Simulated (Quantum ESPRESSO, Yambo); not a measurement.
# CdS (Greenockite): Bethe-Salpeter spectra with Yambo, part 2 of 3

Wanted: excitons and ε₂ of CdS (Greenockite), with cost.

Quantum ESPRESSO 7.5 and Yambo 5.3.0; PBE and many-body steps on it, plane waves. Known limits of the many-body steps: not at the basis limit; no spin-orbit coupling in some runs; coarse k mesh; bindings not settled in the k mesh.

So far. Step 4 (Screening and self-energy, 3×3×2 mesh, 172 bands …): The gap on the mesh goes from 1.22 eV to 2.12 eV, a correction of +0.90 eV. Step 5 (Empty states on the mesh, 3×3×2 mesh, 98 bands): On this mesh the gap is 1.203 eV.

## Step 7: Excitons

Optical absorption needs the electron-hole interaction, solved here in a basis of vertical transitions on the mesh.

This step: Bethe-Salpeter equation on PBE with a scissors shift with spin-orbit coupling, plane waves, norm-conserving pseudopotentials.

bse3.in

```
optics
bss
bse
em1s
dipoles
rim_cut
RandQpts= 1000000
RandGvec= 1 RL
Chimod= "HARTREE"
BSKmod= "SEX"
BSEmod= "resonant"
BSSmod= "d"
BSENGexx= 20 Ry
BSENGBlk= 4 Ry
% BSEQptR
 1 | 1 |
%
% BSEBands
 41 | 56 |
%
% BEnRange
 0 | 4 | eV
%
% BDmRange
 0.1 | 0.1 | eV
%
BEnSteps= 81
% BLongDir
 1 | 0 | 0 |
%
% BndsRnXs
 17 | 98 |
%
NGsBlkXs= 4 Ry
% LongDrXs
 1 | 1 | 1 |
%
% KfnQP_E
 0.9 | 1.0 | 1.0 |
%
WRbsWF
FFTGvecs= 42 Ry
```

Launch:

```
OMP_NUM_THREADS=2 mpirun -n 4 yambo -F bse3.in -J bse3 -C bse3 > bse3.log
```

What it wrote:

```text
 Yambo, version 5.3.0

 [02] CORE Variables Setup
 =========================

  [... cell, symmetries and grids as in the set-up ...]

  [02.05] Energies & Occupations
  ==============================

  [X] === General ===
  [X] Electronic Temperature                        :  0.000000  0.000000 [eV K]
  [X] Bosonic    Temperature                        :  0.000000  0.000000 [eV K]
  [X] Finite Temperature mode                       : no
  [X] El. density                                   :  0.52251E+24 [cm-3]
  [X] Fermi Level                                   :  6.958424 [eV]

  [X] === Gaps and Widths ===
  [X] Conduction Band Min                           :  1.203217 [eV]
  [X] Valence Band Max                              :  0.000000 [eV]
  [X] Filled Bands                                  :   52
  [X] Empty Bands                                   :   53   98
  [X] Direct Gap                                    :  1.203217 [eV]
  [X] Direct Gap localized at k                     :  1
  [X] Indirect Gap                                  :  1.203217 [eV]
  [X] Indirect Gap between kpts                     :  1  1
  [X] Last valence band width                       :  1.628962 [eV]
  [X] 1st conduction band width                     :  3.415024 [eV]

 [03] Transferred momenta grid and indexing
 ==========================================

 [BZ sampling] Q-grid is User defined and/or read from the database

 IBZ Q-points                                      :   6
 BZ  Q-points                                      :  18

 K/Q-points units:
 rlu = crystal or reduced units; cc = cartesian coordinates; iku = interal k-units

 Q [1]          [rlu]:  0.000000  0.000000  0.000000
 Q [2]          [rlu]:  0.000000  0.000000 -0.500000
 Q [3]          [rlu]:  0.12044E-16  0.33333       0.0000
 Q [4]          [rlu]:  0.12044E-16  0.33333     -0.50000
 Q [5]          [rlu]:  0.333333  0.333333  0.000000
 Q [6]          [rlu]:  0.333333  0.333333 -0.500000

  [03.01] X + BSE indexes
  =======================

   [03.01.01] Sigma indexes
   ========================

 [04] Coloumb potential Random Integration (RIM)
 ===============================================

  [04.01] RIM initialization
  ==========================

  * Diagonal components only detected *

  8 x (sBL volume)        :  0.164154 [a.u.]
  sBZ random points       :  1000000
  Points outside the sBZ  :   7980387
  RL volume               :  0.369347 [a.u.]
  Integrated volume       :  0.370254 [a.u.]

  [04.02] RIM integrals
  =====================

  Gamma point sphere radius             :  0.099319 [a.u.]
  Points outside the sphere             :   800083
  [Int_sBZ(q=0) 1/q^2]*(Vol_sBZ)^(-1/3) =:  7.699232
                                 should be <:  7.795600

  Summary of Coulomb integrals for non-metallic bands |Q|[au] RIM/Bare

  Q [1] 0.100000E-4 0.987638 * Q [2] 0.247596 0.995591
  Q [3] 0.309345 1.086262 * Q [4] 0.396230 1.048070
  Q [5] 0.535802 1.031296 * Q [6] 0.590244 1.024490

 [05] External/Internal QP corrections
 =====================================

 [QP_apply] Action to be applied: USER defined scissor

  [05.01]  QP corrections report
  ==============================

  [K+QP] === General ===
  [K+QP] Electronic Temperature                     :  0.000000  0.000000 [eV K]
  [K+QP] Bosonic    Temperature                     :  0.000000  0.000000 [eV K]
  [K+QP] Finite Temperature mode                    : no
  [K+QP] El. density                                :  0.52251E+24 [cm-3]
  [K+QP] Fermi Level                                :  0.000000 [eV]

  [K+QP] === Gaps and Widths ===
  [K+QP] Conduction Band Min                        :  2.103217 [eV]
  [K+QP] Valence Band Max                           :  0.000000 [eV]
  [K+QP] Filled Bands                               :   52
  [K+QP] Empty Bands                                :   53   98
  [K+QP] Direct Gap                                 :  2.103217 [eV]
  [K+QP] Direct Gap localized at k                  :  1
  [K+QP] Indirect Gap                               :  2.103217 [eV]
  [K+QP] Indirect Gap between kpts                  :  1  1
  [K+QP] Last valence band width                    :  1.628962 [eV]
  [K+QP] 1st conduction band width                  :  3.415024 [eV]

  [coarse-grid] Minimum Bare Gap        [ev]:  1.203217
  [coarse-grid] Minimum Gap Correction  [ev]:  0.900000

  Eqp @ K [1]
  -101.2912 -101.2912 -101.2912 -101.2912  -66.4033  -66.4033  -66.4031  -66.4031
  -60.58669 -60.58669 -60.58668 -60.58668 -60.58651 -60.58651 -60.58609 -60.58609
  -12.36726 -12.36726 -11.93283 -11.93283  -7.96916  -7.96915  -7.96218  -7.96218
  -7.906575 -7.906574 -7.553241 -7.553241 -7.460438 -7.460438 -7.290714 -7.290714
  -7.146271 -7.146271 -7.135953 -7.135952 -6.981396 -6.981395 -6.681545 -6.681545
  -4.400553 -4.400553 -0.805951 -0.805951 -0.764995 -0.764995 -0.070338 -0.070338
[...]
19.83817  19.83852
  Eqp @ K [2]
[...]
21.54871  21.54909
  Eqp @ K [3]
[...]
18.67266  18.68189
  Eqp @ K [4]
[...]
18.84394  18.84776
  Eqp @ K [5]
[...]
20.66365  20.66380
  Eqp @ K [6]
[...]
13.16752  13.16752  13.18502  13.18502  14.76688  14.76688  14.79714  14.79714
   15.73093  15.73093  15.85985  15.85985  16.71083  16.71083  16.73175  16.73175
   16.89163  16.89163  16.93636  16.93636  19.41131  19.41133  19.41442  19.41444
   19.62361  19.62536

 [06] Dipoles
 ============

  [06.01] Setup: observables and procedures
  =========================================

  [WARNING] [x,Vnl] slows the Dipoles computation. To neglect it rename the ns.kb_pp file

  [WARNING] [r,Vnl^pseudo] included in position and velocity dipoles.

  [WARNING] In case H contains other non local terms, these are neglected

 [07] Static Dielectric Matrix
 =============================

 [WR./bse3//ndb.em1s]------------------------------------------------------------
  Brillouin Zone Q/K grids (IBZ/BZ)                :   6  18   6  18
  RL vectors                                       :  3045 [WF]
  Coulomb cutoff potential                         : none
  Electronic Temperature                           :  0.000000 [K]
  Bosonic    Temperature                           :  0.000000 [K]
  Static diel. fun.  energies                      : Perdew, Burke & Ernzerhof(X)+Perdew, Burke & Ernzerhof(C)
  wavefunctions                                    : Perdew, Burke & Ernzerhof(X)+Perdew, Burke & Ernzerhof(C)
  Global Gauge                                     : length
  X matrix size                                    :  111
  X band range                                     :   17   98
  X e/h energy range                               : -1.000000 -1.000000 [eV]
  X Time ordering                                  : T
  X Hxc Kernel                                     : HARTREE
  X Drude frequency                                :  0.000000  0.000000
  X poles                                          :  100.0000 [o/o]
  RL vectors in the sum                            :  3045
  [r,Vnl] included                                 : yes
  Field direction                                  :  0.577350E-5  0.577350E-5  0.577350E-5
  BZ energy Double Grid                            : no
  BZ energy DbGd points                            : 0
  BZ Q point size factor                           : -1.000000
  X Optical Averaged directions                    : none

 [08] Bethe Salpeter Equation driver
 ===================================

  [08.01] Bethe Salpeter Equation @q1
  ===================================

   [08.01.01] Transition pre-analysis @q1
   ======================================

   [08.01.02] Transition Groups build-up @q1
   =========================================

   [BSK] Transition groups (total):  12
   [BSK] Size (resonant):   864
   [BSK]         (total):   864
   [BSK] N. of matrices :  1

   [08.01.03] Loading Dipoles @q1
   ==============================

   [08.01.04] Independent Particles properties @q1
   ===============================================

   ==========================================================

   [BSE] Exchange components :  1039
   [BSE] Correlation components :   111   373

    [08.01.05.01] Screened interaction header I/O
    =============================================

    [08.01.05.02] Main kernel loop
    ==============================

    [08.01.05.03] Wave-Function Phases
    ==================================

    [BSE] WF phases found       :  44.61806 [o/o]

   [08.01.06] BSE solver(s) @q1
   ============================

   [08.01.07] Diago Solver @q1
   ===========================

 [11] Game Over & Game summary
```

Numbers from this step:

```
transitions in the window                                      : 864
direct gap of the transition levels                            : 2.103 eV
lowest state                                                   : 1.828 eV
first strong exciton (over a fiftieth of the strongest listed) : 1.835 eV
binding of the lowest state below the direct gap               : 0.2752 eV
Coulomb term of one mesh cell                                  : 0.2825 eV
```

The binding is 0.97 times the screened Coulomb term of one mesh cell (0.28 eV), so it is not shown settled.

The lowest state lies at 1.828 eV, 0.275 eV under the direct gap.

Lines within 3 meV are set at the lowest of them, and the highest group, which the list may cut short, is left out; lines within 3 meV are set at the lowest of them, and the highest group, which the list may cut short, is left out. Exciton lines, with heights relative to the strongest:

```
position (eV)  lines merged  strength, relative
        1.828             2                 0.0
        1.835             2                 9.4
        1.846             1                 0.0
        1.850             1                 0.0
        1.869             2                 100
        1.902             1                 0.0
        1.909             2                  45
        1.934             1                 0.0
        2.579             2                 0.0
        2.592             2                 0.0
        2.619             2                 0.0
        2.653             2                 0.0
```

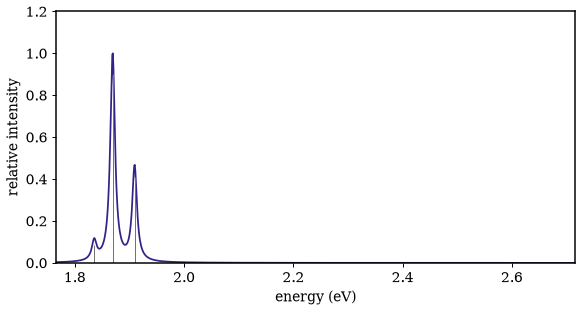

The exciton spectrum, broadened with Lorentzians of width 0.010 eV; bars mark the lines.

The ε₂ has structure finer than the step of the table below, so its rows give means over 0.25 eV, whole bins alone (the curve runs from 0 to 4 eV). Peaks (eV: height): BSE 1.900: 43.7, 3.800: 22.5; no electron-hole interaction 2.100: 37.0.

Field along x; broadening 0.1 eV; transition window only. Limits: finite bands, cutoff and mesh; coarse k mesh; exciton not shown settled in the k mesh. ε₂ against photon energy; means over each step:

```
photon energy (eV)    BSE  no electron-hole interaction
              0.25  0.218                         0.146
              0.50  0.295                         0.187
              0.75  0.425                         0.251
              1.00  0.678                         0.362
              1.25   1.29                         0.579
              1.50   3.58                          1.11
              1.75   21.9                          3.16
              2.00   23.0                          19.5
              2.25   3.81                          17.4
              2.50   1.47                          2.94
              2.75  0.937                          1.16
              3.00  0.860                         0.729
              3.25   1.17                         0.628
              3.50   2.91                         0.740
              3.75   15.1                          1.33
```

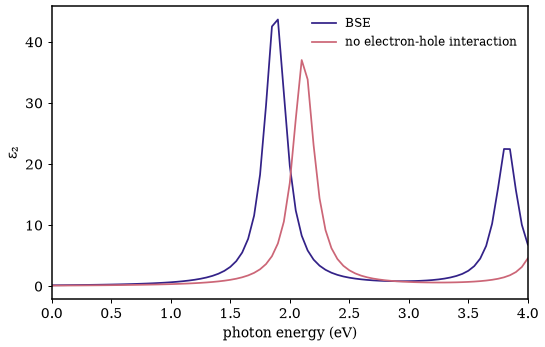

ε₂, plotted against photon energy.

## Step 8: Empty states on the mesh, 6×6×4 mesh, 98 bands

This step: Quantum ESPRESSO 7.5; DFT, PBE with spin-orbit coupling, plane waves, norm-conserving pseudopotentials.

pw.in

```
&control
  calculation = 'nscf'
  prefix = 'x'
  outdir = 'o'
  pseudo_dir = 'pseudo'
/
&system
  ibrav = 0
  nat = 4
  ntyp = 2
  ecutwfc = 94.0
  nbnd = 98
  force_symmorphic = .true.
  noncolin = .true.
  lspinorb = .true.
/
&electrons
  conv_thr = 1e-9
  electron_maxstep = 80
  diago_full_acc = .true.
  diago_thr_init = 5e-6
/
ATOMIC_SPECIES
  Cd 112.41 Cd.upf
  S 32.06 S.upf
CELL_PARAMETERS angstrom
  4.1370000000 -0.0000000000 0.0000000000
  -2.0685000000 3.5827470955 0.0000000000
  0.0000000000 0.0000000000 6.7144000000
ATOMIC_POSITIONS crystal
  Cd 0.6666666667 0.3333333333 0.0000000000
  Cd 0.3333333333 0.6666666667 0.5000000000
  S 0.6666666667 0.3333333333 0.3750000000
  S 0.3333333333 0.6666666667 0.8750000000
K_POINTS automatic
  6 6 4 0 0 0
```

Launch:

```
OMP_NUM_THREADS=1 mpirun -n 8 pw.x -nk 4 -in pw.in > pw.out
```

What it wrote:

```text
[banner, memory and clock lines left out]
Program PWSCF v.7.5 starts

     Atomic positions and unit cell read from directory:
     o/x.save/

     Message from routine setup:
     using ibrav=0 with symmetry is DISCOURAGED, use correct ibrav instead

     bravais-lattice index     =            0
     lattice parameter (alat)  =       7.8178  a.u.
     unit-cell volume          =     671.5920 (a.u.)^3
     number of atoms/cell      =            4
     number of atomic types    =            2
     number of electrons       =        52.00
[...]
25.8966  25.8970

          k = 0.0000 0.0000 0.1540 ( 10281 PWs)   bands (ev):

[...]
25.5811  25.5829

          k = 0.0000 0.0000-0.3081 ( 10360 PWs)   bands (ev):

[...]
21.2636  21.2636  21.2636  21.2636  21.3330  21.3330  21.3330  21.3331
    22.5268  22.5268  22.5268  22.5268  23.7815  23.7815  23.7815  23.7815
    27.6071  27.6079

          k = 0.0000 0.1925 0.0000 ( 10299 PWs)   bands (ev):

     [... further k-points ...]

     highest occupied, lowest unoccupied level (ev):     6.9584    8.1616

     XML data file, pseudopotentials, collected wavefunctions
```

It took 77 s on 8 MPI ranks; peak memory 1.2 GiB; 9.7 min of CPU time.

This step gave:

- gap: 1.203 eV
- k of the valence top: 0, 0, 0
- k of the conduction bottom: 0, 0, 0
- least direct gap: 1.203 eV
- k points computed: 24
- lowest point of the top converged band, above the valence top: 17.78 eV

On this mesh the gap is 1.203 eV.

## Step 9: Conversion and set-up

This step: Yambo 5.3.0; conversion and set-up on PBE with spin-orbit coupling, plane waves, norm-conserving pseudopotentials.

Launch:

```
(cd o/x.save; p2y > p2y.log; mv SAVE ../..); yambo > setup.log
```

What it wrote:

```text
 Yambo, version 5.3.0

 [02] CORE Variables Setup
 =========================

  [02.01] Unit cells
  ==================

  Cell kind             :  HCP
  Atoms in the cell     :  Cd  S
  number of Cd atoms    :  2
  number of S  atoms    :  2

  List of atomic masses
  Mass of Cd    :  112.4100
  Mass of S     :  32.06000

  List of atomic coordinates    : [cc]
  Cd1       :  3.908898  2.256804  0.000000  order 1
  Cd2       : -0.39089E-09   4.5136       6.3442      order 2
  S1       :  3.908898  2.256804  4.758141  order 3
[...]
Q [ 1]         [rlu]:  0.000000  0.000000  0.000000
 Q [ 2]         [rlu]:  0.000000  0.000000  0.250000
 Q [ 3]         [rlu]:  0.000000  0.000000 -0.500000
[...]
Q [ 8]         [rlu]:  0.12044E-16  0.33333      0.25000
 Q [ 9]         [rlu]:  0.12044E-16  0.33333     -0.50000
 Q [10]         [rlu]: -0.18066E-16 -0.50000       0.0000
     [... 12 further rows ...]
 Q [23]         [rlu]: -0.12044E-16 -0.33333      0.25000
 Q [24]         [rlu]: -0.166667 -0.333333  0.250000

  [03.01] X indexes
  =================

   [03.01.01] Sigma indexes
   ========================

 [06] Game Over & Game summary
```

## Step 10: k mesh (6×6×4)

This step: Bethe-Salpeter equation on PBE with a scissors shift with spin-orbit coupling, plane waves, norm-conserving pseudopotentials.

bse5.in, as its differences from bse3.in of step 7:

```diff
@@ -18,3 +18,3 @@
 % BSEBands
- 41 | 56 |
+ 45 | 55 |
 %
```

Launch:

```
OMP_NUM_THREADS=2 mpirun -n 4 yambo -F bse5.in -J bse5 -C bse5 > bse5.log
```

What it wrote:

```text
 Yambo, version 5.3.0

 [02] CORE Variables Setup
 =========================

  [... cell, symmetries and grids as in the set-up ...]

  [02.05] Energies & Occupations
  ==============================

  [X] === General ===
  [X] Electronic Temperature                        :  0.000000  0.000000 [eV K]
  [X] Bosonic    Temperature                        :  0.000000  0.000000 [eV K]
  [X] Finite Temperature mode                       : no
  [X] El. density                                   :  0.52251E+24 [cm-3]
  [X] Fermi Level                                   :  6.958424 [eV]

  [X] === Gaps and Widths ===
  [X] Conduction Band Min                           :  1.203217 [eV]
  [X] Valence Band Max                              :  0.000000 [eV]
  [X] Filled Bands                                  :   52
  [X] Empty Bands                                   :   53   98
  [X] Direct Gap                                    :  1.203217 [eV]
  [X] Direct Gap localized at k                     :  1
  [X] Indirect Gap                                  :  1.203217 [eV]
  [X] Indirect Gap between kpts                     :  1  1
  [X] Last valence band width                       :  1.628962 [eV]
  [X] 1st conduction band width                     :  3.552057 [eV]

 [03] Transferred momenta grid and indexing
 ==========================================

 [BZ sampling] Q-grid is User defined and/or read from the database

 IBZ Q-points                                      :  24
 BZ  Q-points                                      :  144

 K/Q-points units:
 rlu = crystal or reduced units; cc = cartesian coordinates; iku = interal k-units

 Q [ 1]         [rlu]:  0.000000  0.000000  0.000000
 Q [ 2]         [rlu]:  0.000000  0.000000  0.250000
[...]
X matrix size                                    :  111
  X band range                                     :   17   98
  X e/h energy range                               : -1.000000 -1.000000 [eV]
  X Time ordering                                  : T
  X Hxc Kernel                                     : HARTREE
  X Drude frequency                                :  0.000000  0.000000
  X poles                                          :  100.0000 [o/o]
  RL vectors in the sum                            :  3045
  [r,Vnl] included                                 : yes
  Field direction                                  :  0.577350E-5  0.577350E-5  0.577350E-5
  BZ energy Double Grid                            : no
  BZ energy DbGd points                            : 0
  BZ Q point size factor                           : -1.000000
  X Optical Averaged directions                    : none

 [08] Bethe Salpeter Equation driver
 ===================================

  [08.01] Bethe Salpeter Equation @q1
  ===================================

   [08.01.01] Transition pre-analysis @q1
   ======================================

   [08.01.02] Transition Groups build-up @q1
   =========================================

   [BSK] Transition groups (total):   48
   [BSK] Size (resonant):   3456
   [BSK]         (total):   3456
   [BSK] N. of matrices :  1

   [08.01.03] Loading Dipoles @q1
   ==============================

   [08.01.04] Independent Particles properties @q1
   ===============================================

   ==========================================================

   [BSE] Exchange components :  1039
   [BSE] Correlation components :   111   513

    [08.01.05.01] Screened interaction header I/O
    =============================================

    [08.01.05.02] Main kernel loop
    ==============================

    [08.01.05.03] Wave-Function Phases
    ==================================

    [BSE] WF phases found       :  69.94949 [o/o]

   [08.01.06] BSE solver(s) @q1
   ============================

   [08.01.07] Diago Solver @q1
   ===========================

 [11] Game Over & Game summary
```

This step gave:

| Item | Value |
| --- | --- |
| transitions in the window | 3456 |
| direct gap of the transition levels | 2.103 eV |
| lowest state | 1.857 eV |
| first strong exciton (over a fiftieth of the strongest listed) | 1.859 eV |
| binding of the lowest state below the direct gap | 0.2466 eV |
| Coulomb term of one mesh cell | 0.2745 eV |

The binding is 0.90 times the screened Coulomb term of one mesh cell (0.27 eV), so it is not shown settled.

The lowest state lies at 1.857 eV, 0.247 eV under the direct gap.

The window of bands is narrower than in the first exciton run, so this row is not like for like with it.

The program warns that the window of bands cuts a degenerate level, which breaks the symmetry of states and spectrum.

(Continued in part 3 of 3.)

[Paths, hosts, dates, memory and timing lines, banners, echoed tables and standing remarks are left out of the program output.]

[Logs are printed without paths, hosts, clocks, repeated set-up lines and the standing remarks that a program may print on its own settings, such as how far it seeks lower states.]

[Runs of the session that timed out or met a known fault of the program may be left out.]

[Hosts, paths, dates, database ids (printed as entryN), source tags and the programs' standing remarks are cut or masked in the printed files.]
